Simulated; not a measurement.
# How volume shifts the phonons of ScAl

ScAl in the cubic space group Pm3̄m, with a = 3.307 Å. Phonons computed with LDA in the unnamed code at this volume V and at 0.97 and 1.03 V.

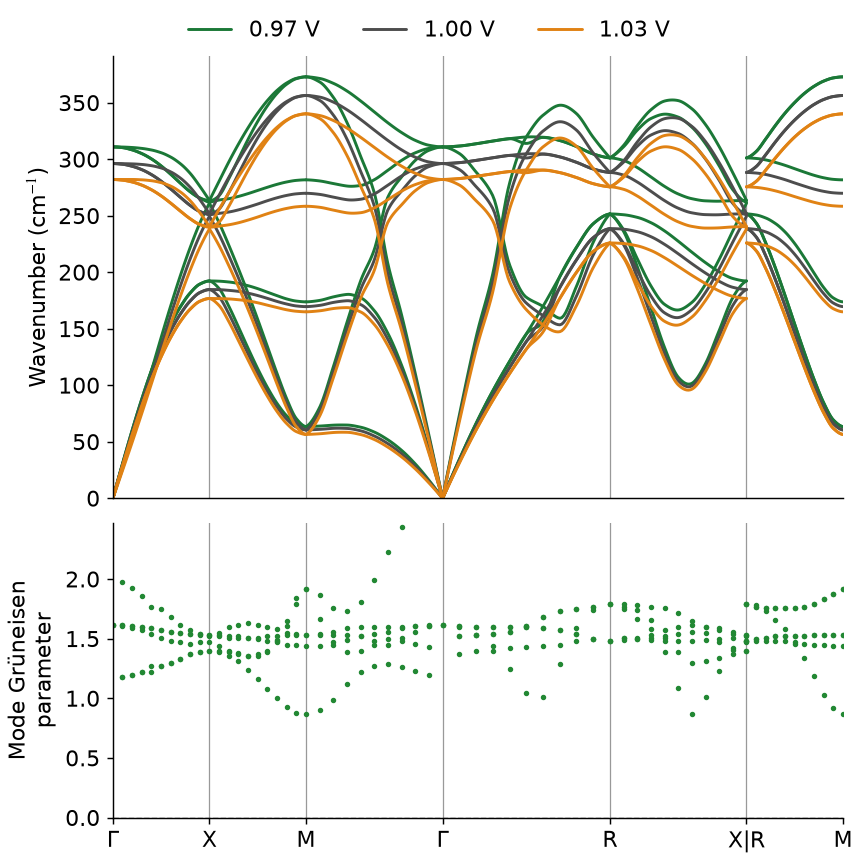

From 97 to 103 % of the volume the highest frequency goes from 373 cm⁻¹ to 340 cm⁻¹. Every branch softens as the crystal expands. The lower panel gives the mode Grüneisen parameters, −d ln ω / d ln V, one dot for each branch and wavevector. Their median on this path is 1.53.

The run says nothing on whether this crystal structure is the stable one.

Measured cost of this study's runs, whether or not they are used above (unnamed code, LDA, ScAl, 2 atoms, cutoff 420 eV), all on 4 threads of Arm Neoverse N1, shared host:

| run | k-mesh | q-mesh | runs | wall time |
| --- | --- | --- | --- | --- |
| SCF | 6×6×6 | – | 1 | 1 s |
| cell relaxation | 12×12×12 | – | 2 | 4.1 to 4.7 s each |
| SCF | 12×12×12 | – | 3 | 0.93 to 2 s each |
| DFPT phonons | 12×12×12 | – | 1 | 8.2 s |
| DFPT phonons | 12×12×12 | 4×4×4 | 3 | 3.8 to 3.9 min each |
